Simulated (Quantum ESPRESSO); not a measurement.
Two runs for the B K edge of atom 3 in BN (P6_3/mmc). Run A: Quantum ESPRESSO XSpectra, LDA, full core hole (charged cell), 16-atom cell with 5.0 Å between holes, 5×5×4 k points, dipole transitions, Lorentzian half width 0.4 eV. Run B differs in one choice.

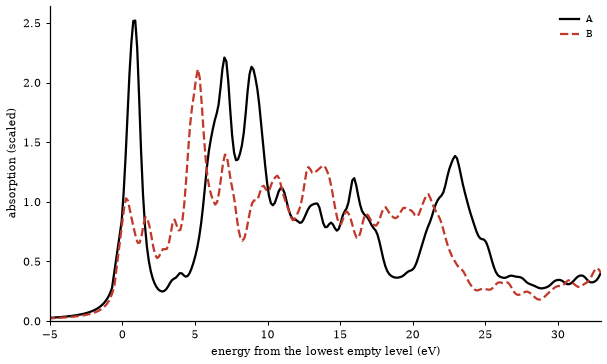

Energy from the lowest empty level; intensity scaled to a mean of 1 over the first 20 eV.

The database entry behind the starting cell differs from later determinations by our own check (about 0.3 % short, minor phase), so it need not match the best structure at ambient conditions.

Question: What was changed?
a) the broadening
b) the radius of the reconstruction
c) the volume of the cell
d) the size of the supercell

(d): run B changes the supercell atoms from 16 to 4, and the k mesh follows the cell. The scaled spectrum changes by 53 % r.m.s. Another feature, at 5.2 eV (2.11), becomes the highest below 16 eV; the one at 0.9 eV (2.52) is now at 0.3 eV (1.03). Other settings could leave a like mark; this is the one that was changed.

Measured cost of this study's runs, whether or not they are used above (LDA, BN, cutoff 57 Ry), all on 8 MPI ranks of Arm Neoverse V2, shared host:

| program | run | atoms | k-mesh | core hole | wall time |
| --- | --- | --- | --- | --- | --- |
| Quantum ESPRESSO's pw.x | SCF | 4 | 12×12×4 | – | 3 s |
| Quantum ESPRESSO's pw.x | SCF | 16 | 4×4×3 | FCH | 6.2 s |
| Quantum ESPRESSO's xspectra.x | absorption spectrum | 16 | 5×5×4 | FCH | 67 s |
| Quantum ESPRESSO's pw.x | SCF (altered settings) | 4 | 8×8×3 | FCH | 2.5 s |
| Quantum ESPRESSO's xspectra.x | absorption spectrum (altered settings) | 4 | 10×10×4 | FCH | 19 s |

Each time is that of one step. Some steps read the files of earlier runs, which need not all be listed here.

[Hosts, paths, dates, database ids (printed as entryN), source tags and the programs' standing remarks are cut or masked in the printed files.]

[Lists of maxima count a maximum above −3 eV only where it reaches 4 % of the highest in the window and stands out from its surroundings by 2 % of it (1.5 % where it reaches 55 %); shoulders and weaker maxima are passed over, and of the rest the first, up to two pre-edge ones and the few strongest are named.]

[This study's Quantum ESPRESSO runs used version 7.5.]
